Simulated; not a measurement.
# GaN (P6_3mc):Sb_N, thermodynamic levels from a 72-atom cell

Wanted: the transition levels of a substitutional impurity in GaN (P6_3mc), from a cell of 72 host atoms with 1 N taken out and 1 Sb put in.

Method: place-levels on r2SCAN runs: charge-transition levels and formation energies with image-charge correction and potential alignment at the atomic sites; PAW set soft_1.

The experiments to compare with:

“Thermoelectric Properties of GaN with Carrier Concentration Modulation: An Experimental and Theoretical Investigation” (2020, arxiv:2008.11387) quotes from earlier work for GaN, wurtzite (bulk crystal): band gap (direct gap at Gamma, literature experimental value) 3.4 eV [Rounded literature gap quoted in passing in the theory part; sample, method and …].

## (1) The starting structure

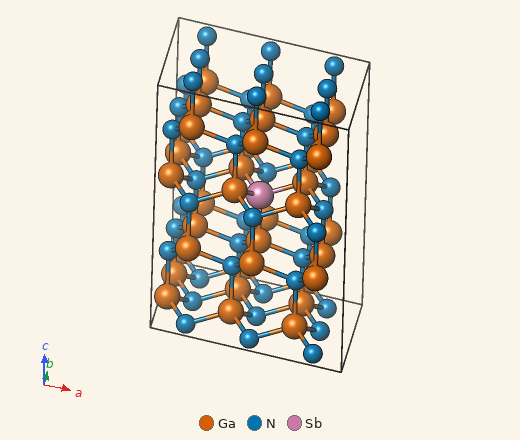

The cell as given, slightly off an axis (gallium orange, nitrogen blue, antimony pink). Some periodic images of atoms are drawn too.

The cell holds 72 atoms: 36 Ga, 35 N and 1 Sb. Its edges and angles: a = 9.550 Å, b = 9.550 Å, c = 10.368 Å, α = 90.0°, β = 90.0°, γ = 120.0°. It derives from GaN (space group P6_3mc). Nearest the centre at fractional (0.556, 0.444, 0.438): Sb35 at 0.00 Å, Ga26 at 1.95 Å, Ga58 at 1.95 Å, Ga34 at 1.95 Å, Ga33 at 1.95 Å, N28 at 3.18 Å, N32 at 3.18 Å, N60 at 3.18 Å.

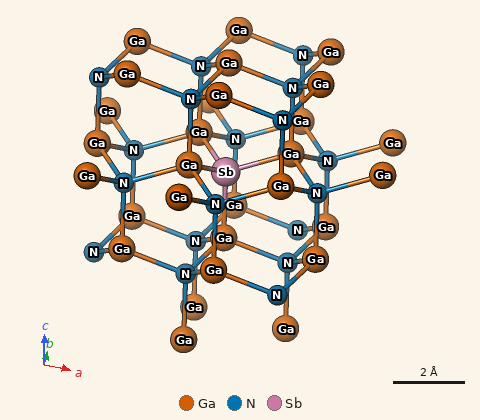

The atoms within 5 Å of the centre.

As a file:

```xyz
72
Lattice="9.5498 0.0000 0.0000 -4.7749 8.2704 0.0000 0.0000 0.0000 10.3677" Properties=species:S:1:pos:R:3 pbc="T T T"
Ga    1.5916    0.9189    2.5873
Ga    0.0000    1.8379    5.1792
N     1.5916    0.9189    4.5405
N     0.0000    1.8379    1.9486
Ga    1.5916    0.9189    7.7711
Ga    0.0000    1.8379   10.3630
N     1.5916    0.9189    9.7243
N     0.0000    1.8379    7.1324
Ga    0.0000    3.6757    2.5873
Ga   -1.5916    4.5947    5.1792
N     0.0000    3.6757    4.5405
N    -1.5916    4.5947    1.9486
Ga    0.0000    3.6757    7.7711
Ga   -1.5916    4.5947   10.3630
N     0.0000    3.6757    9.7243
N    -1.5916    4.5947    7.1324
Ga   -1.5916    6.4325    2.5873
Ga   -3.1833    7.3515    5.1792
N    -1.5916    6.4325    4.5405
N    -3.1833    7.3515    1.9486
Ga   -1.5916    6.4325    7.7711
Ga   -3.1833    7.3515   10.3630
N    -1.5916    6.4325    9.7243
N    -3.1833    7.3515    7.1324
Ga    4.7749    0.9189    2.5873
Ga    3.1833    1.8379    5.1792
N     4.7749    0.9189    4.5405
N     3.1833    1.8379    1.9486
Ga    4.7749    0.9189    7.7711
Ga    3.1833    1.8379   10.3630
N     4.7749    0.9189    9.7243
N     3.1833    1.8379    7.1324
Ga    3.1833    3.6757    2.5873
Ga    1.5916    4.5947    5.1792
Sb    3.1833    3.6757    4.5405
N     1.5916    4.5947    1.9486
Ga    3.1833    3.6757    7.7711
Ga    1.5916    4.5947   10.3630
N     3.1833    3.6757    9.7243
N     1.5916    4.5947    7.1324
Ga    1.5916    6.4325    2.5873
Ga    0.0000    7.3515    5.1792
N     1.5916    6.4325    4.5405
N     0.0000    7.3515    1.9486
Ga    1.5916    6.4325    7.7711
Ga    0.0000    7.3515   10.3630
N     1.5916    6.4325    9.7243
N     0.0000    7.3515    7.1324
Ga    7.9582    0.9189    2.5873
Ga    6.3665    1.8379    5.1792
N     7.9582    0.9189    4.5405
N     6.3665    1.8379    1.9486
Ga    7.9582    0.9189    7.7711
Ga    6.3665    1.8379   10.3630
N     7.9582    0.9189    9.7243
N     6.3665    1.8379    7.1324
Ga    6.3665    3.6757    2.5873
Ga    4.7749    4.5947    5.1792
N     6.3665    3.6757    4.5405
N     4.7749    4.5947    1.9486
Ga    6.3665    3.6757    7.7711
Ga    4.7749    4.5947   10.3630
N     6.3665    3.6757    9.7243
N     4.7749    4.5947    7.1324
Ga    4.7749    6.4325    2.5873
Ga    3.1833    7.3515    5.1792
N     4.7749    6.4325    4.5405
N     3.1833    7.3515    1.9486
Ga    4.7749    6.4325    7.7711
Ga    3.1833    7.3515   10.3630
N     4.7749    6.4325    9.7243
N     3.1833    7.3515    7.1324
```

Known beforehand: the electronic dielectric constant, (5.83, 5.83, 6.02), and the static one, (10.10, 10.10, 11.19), computed on the host (DFPT, PBEsol, on the r2SCAN cell), and a cell off the functional's own equilibrium shifts the ionic part.

The cell's shortest repeat is 9.5 Å.

## (2) What was run first

A transition level is the Fermi level at which two charge states cost the same, so each charge needs its own total energy, at its own relaxed structure.

Random displacements of about 0.05 Å break the site symmetry at the start, so that the relaxation can reach a distorted minimum if there is one. Forces are taken at one point at (¼, ¼, ¼). The cell holds 1 electron more than the neutral one, with a uniform background that keeps it neutral on the whole. The electron count is odd, so at least one spin is unpaired; this run locks the moment at 1 μB.

The sampling was tested on the host first: at the k-points planned (1x1x1 shifted 0.25 0.25 0.25) its energy lies -0.023 eV an atom from the dense-mesh value, a large miss, so this sampling is coarse for the host.

One state's input; the others differ in charge, spin, start and seed, and in occupations where the table says so.

Input file qm1_M1.relax/input.yaml:

```yaml
crystal:
  lattice:
    - [9.54981763, 0.0, 0.0]
    - [-4.77490882, 8.27038467, 0.0]
    - [0.0, 0.0, 10.36766323]
  atoms:
    - { symbol: Ga, position: [0.22222222, 0.11111111, 0.24955312] }
    - { symbol: Ga, position: [0.11111111, 0.22222222, 0.49955312] }
    - { symbol: "N", position: [0.22222222, 0.11111111, 0.43794688] }
    - { symbol: "N", position: [0.11111111, 0.22222222, 0.18794688] }
    - { symbol: Ga, position: [0.22222222, 0.11111111, 0.74955312] }
    - { symbol: Ga, position: [0.11111111, 0.22222222, 0.99955312] }
    - { symbol: "N", position: [0.22222222, 0.11111111, 0.93794688] }
    - { symbol: "N", position: [0.11111111, 0.22222222, 0.68794688] }
    - { symbol: Ga, position: [0.22222222, 0.44444444, 0.24955312] }
    - { symbol: Ga, position: [0.11111111, 0.55555556, 0.49955312] }
    - { symbol: "N", position: [0.22222222, 0.44444444, 0.43794688] }
    - { symbol: "N", position: [0.11111111, 0.55555556, 0.18794688] }
    - { symbol: Ga, position: [0.22222222, 0.44444444, 0.74955312] }
    - { symbol: Ga, position: [0.11111111, 0.55555556, 0.99955312] }
    - { symbol: "N", position: [0.22222222, 0.44444444, 0.93794688] }
    - { symbol: "N", position: [0.11111111, 0.55555556, 0.68794688] }
    - { symbol: Ga, position: [0.22222222, 0.77777778, 0.24955312] }
    - { symbol: Ga, position: [0.11111111, 0.88888889, 0.49955312] }
    - { symbol: "N", position: [0.22222222, 0.77777778, 0.43794688] }
    - { symbol: "N", position: [0.11111111, 0.88888889, 0.18794688] }
    - { symbol: Ga, position: [0.22222222, 0.77777778, 0.74955312] }
    - { symbol: Ga, position: [0.11111111, 0.88888889, 0.99955312] }
    - { symbol: "N", position: [0.22222222, 0.77777778, 0.93794688] }
    - { symbol: "N", position: [0.11111111, 0.88888889, 0.68794688] }
    - { symbol: Ga, position: [0.55555556, 0.11111111, 0.24955312] }
    - { symbol: Ga, position: [0.44444444, 0.22222222, 0.49955312] }
    - { symbol: "N", position: [0.55555556, 0.11111111, 0.43794688] }
    - { symbol: "N", position: [0.44444444, 0.22222222, 0.18794688] }
    - { symbol: Ga, position: [0.55555556, 0.11111111, 0.74955312] }
    - { symbol: Ga, position: [0.44444444, 0.22222222, 0.99955312] }
    - { symbol: "N", position: [0.55555556, 0.11111111, 0.93794688] }
    - { symbol: "N", position: [0.44444444, 0.22222222, 0.68794688] }
    - { symbol: Ga, position: [0.55555556, 0.44444444, 0.24955312] }
    - { symbol: Ga, position: [0.44444444, 0.55555556, 0.49955312] }
    - { symbol: Sb, position: [0.55555556, 0.44444444, 0.43794688] }
    - { symbol: "N", position: [0.44444444, 0.55555556, 0.18794688] }
    - { symbol: Ga, position: [0.55555556, 0.44444444, 0.74955312] }
    - { symbol: Ga, position: [0.44444444, 0.55555556, 0.99955312] }
    - { symbol: "N", position: [0.55555556, 0.44444444, 0.93794688] }
    - { symbol: "N", position: [0.44444444, 0.55555556, 0.68794688] }
    - { symbol: Ga, position: [0.55555556, 0.77777778, 0.24955312] }
    - { symbol: Ga, position: [0.44444444, 0.88888889, 0.49955312] }
    - { symbol: "N", position: [0.55555556, 0.77777778, 0.43794688] }
    - { symbol: "N", position: [0.44444444, 0.88888889, 0.18794688] }
    - { symbol: Ga, position: [0.55555556, 0.77777778, 0.74955312] }
    - { symbol: Ga, position: [0.44444444, 0.88888889, 0.99955312] }
    - { symbol: "N", position: [0.55555556, 0.77777778, 0.93794688] }
    - { symbol: "N", position: [0.44444444, 0.88888889, 0.68794688] }
    - { symbol: Ga, position: [0.88888889, 0.11111111, 0.24955312] }
    - { symbol: Ga, position: [0.77777778, 0.22222222, 0.49955312] }
    - { symbol: "N", position: [0.88888889, 0.11111111, 0.43794688] }
    - { symbol: "N", position: [0.77777778, 0.22222222, 0.18794688] }
    - { symbol: Ga, position: [0.88888889, 0.11111111, 0.74955312] }
    - { symbol: Ga, position: [0.77777778, 0.22222222, 0.99955312] }
    - { symbol: "N", position: [0.88888889, 0.11111111, 0.93794688] }
    - { symbol: "N", position: [0.77777778, 0.22222222, 0.68794688] }
    - { symbol: Ga, position: [0.88888889, 0.44444444, 0.24955312] }
    - { symbol: Ga, position: [0.77777778, 0.55555556, 0.49955312] }
    - { symbol: "N", position: [0.88888889, 0.44444444, 0.43794688] }
    - { symbol: "N", position: [0.77777778, 0.55555556, 0.18794688] }
    - { symbol: Ga, position: [0.88888889, 0.44444444, 0.74955312] }
    - { symbol: Ga, position: [0.77777778, 0.55555556, 0.99955312] }
    - { symbol: "N", position: [0.88888889, 0.44444444, 0.93794688] }
    - { symbol: "N", position: [0.77777778, 0.55555556, 0.68794688] }
    - { symbol: Ga, position: [0.88888889, 0.77777778, 0.24955312] }
    - { symbol: Ga, position: [0.77777778, 0.88888889, 0.49955312] }
    - { symbol: "N", position: [0.88888889, 0.77777778, 0.43794688] }
    - { symbol: "N", position: [0.77777778, 0.88888889, 0.18794688] }
    - { symbol: Ga, position: [0.88888889, 0.77777778, 0.74955312] }
    - { symbol: Ga, position: [0.77777778, 0.88888889, 0.99955312] }
    - { symbol: "N", position: [0.88888889, 0.77777778, 0.93794688] }
    - { symbol: "N", position: [0.77777778, 0.88888889, 0.68794688] }
  host:
    repeats: [3, 3, 2]
    atoms:
      - { symbol: Ga, position: [0.66666667, 0.33333333, 0.49910624] }
      - { symbol: Ga, position: [0.33333333, 0.66666667, 0.99910624] }
      - { symbol: "N", position: [0.66666667, 0.33333333, 0.87589376] }
      - { symbol: "N", position: [0.33333333, 0.66666667, 0.37589376] }
total_charge: -1
basis:
  ecutwfc: 500
  xc_grid: 2
hamiltonian:
  xc: r2scan
  pseudopotentials: { kind: paw, paw: { folder: soft_1 } }
kpoints:
  mp_grid: { grid: [1, 1, 1], shift: [0.25, 0.25, 0.25] }
magnetization:
  spin_polarized: true
  initial_magnetization: 1
  spin_locking: { lock_magnetization: hard }
scf:
  occupations: { method: fixed }
  max_iter: 60
output:
  forces: true
  charged_corrections:
    epsilon: [5.83, 5.83, 6.02]
    static_epsilon: [10.1, 10.1, 11.19]
    defect_position: [0.555556, 0.444444, 0.437947]
relax:
  f_tol: 0.02
  max_steps: 80
  random_displacement: { amplitude: 0.05, seed: 1922 }
checkpoint:
  write: "../qm1_M1.relax.run"
  compress: false
  write_wavefunctions: true
  write_every: 100000
```

Run with:

```bash
$ dft run input.yaml --threads 4 --pin off --max-ram 15073MiB --backend cpu --events-out ev --progress --plain --runs-dir out
```

The relaxed structure is kept and the sampling changed to a 2×2×2 shifted mesh.

The run of this state that the levels use, under r2SCAN:

Input file qm1_M1.point/input.yaml:

```yaml
crystal:
  checkpoint: "../qm1_M1.relax.run"
  host: checkpoint
total_charge: -1
basis:
  ecutwfc: 500
  xc_grid: 2
hamiltonian:
  xc: r2scan
  pseudopotentials: { kind: paw, paw: { folder: soft_1 } }
kpoints:
  mp_grid: { grid: [2, 2, 2], shift: [0.5, 0.5, 0.5] }
magnetization:
  spin_polarized: true
  initial_magnetization: 1
  spin_locking: { lock_magnetization: hard }
scf:
  occupations: { method: fermi_dirac, width: 0.01 }
  max_iter: 60
output:
  forces: true
  eigenvalues: true
  charged_corrections:
    epsilon: [5.83, 5.83, 6.02]
    static_epsilon: [10.1, 10.1, 11.19]
    defect_position: [0.555556, 0.444444, 0.437947]
  eigenstates: { localisation: true }
  populations: true
  efg: {}
  band_densities: [{ bands: [v1, v1] }, { bands: [c1, c1] }]
  write_density: true
  write_potential: true
  volumetric_format: npy
  elf: true
checkpoint:
  read: "../qm1_M1.relax.run"
  write: "../qm1_M1.point.run"
  compress: false
  write_wavefunctions: false
  write_every: 100000
```

Relaxations under r2SCAN at one point at (¼, ¼, ¼); times on 4 threads of Arm Neoverse V1, shared host:

| charge | moment (μB) | occupations | outcome | steps | largest displacement against the far atoms (Å) | time |
| --- | --- | --- | --- | --- | --- | --- |
| −1 | 1 | fixed | converged | 7 | 0.49 | 8.9 min |
| 0 | 0 | fixed | converged | 6 | 0.51 | 3.7 min |
| +1 | 1 | fixed | converged | 7 | 0.55 | 10 min |

Single points under r2SCAN at a 2×2×2 shifted mesh; times on 4 threads of Arm Neoverse V1, shared host:

| charge | moment (μB) | occupations | outcome | time |
| --- | --- | --- | --- | --- |
| −1 | 1 | fermi-dirac | converged | 8.9 min |
| 0 | 0 | fermi-dirac | converged | 3.6 min |
| +1 | 1 | fermi-dirac | converged | 1.9 h |

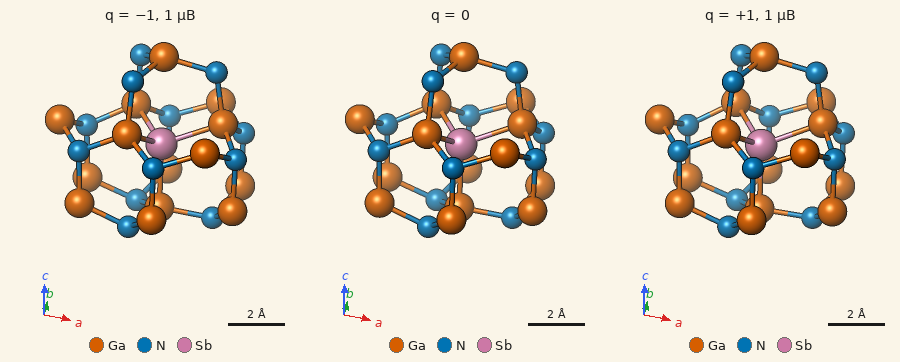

The structures near the centre after relaxation with r2SCAN, by charge.

Distances (Å) from Sb35 to the nearest atoms after relaxation with r2SCAN:

| charge | moment (μB) | 1. | 2. | 3. | 4. | 5. | 6. |
| --- | --- | --- | --- | --- | --- | --- | --- |
| −1 | 1 | Ga 2.35 | Ga 2.36 | Ga 2.36 | Ga 2.38 | Ga 3.25 | N 3.25 |
| 0 | 0 | Ga 2.34 | Ga 2.35 | Ga 2.35 | Ga 2.37 | N 3.25 | N 3.26 |
| +1 | 1 | Ga 2.38 | Ga 2.38 | Ga 2.39 | Ga 2.43 | N 3.22 | N 3.22 |

(Part 1 of 2 ends here.)

[Logs are printed without paths, hosts, clocks, repeated set-up lines and the standing remarks that a program may print on its own settings, such as how far it seeks lower states.]

[Hosts, paths, dates, database ids (printed as entryN), source tags and the programs' standing remarks are cut or masked in the printed files.]

[Where a table of states has a column of steps, it counts the stored structures, which are thinned; the runs took as many ionic steps or more.]

[A defect's name tells the site on which it was built; relaxed atoms can leave that site.]

[For some hosts the program warned that the k-mesh of the response run may be too coarse for force constants and the static dielectric constant; such warnings are not shown here.]
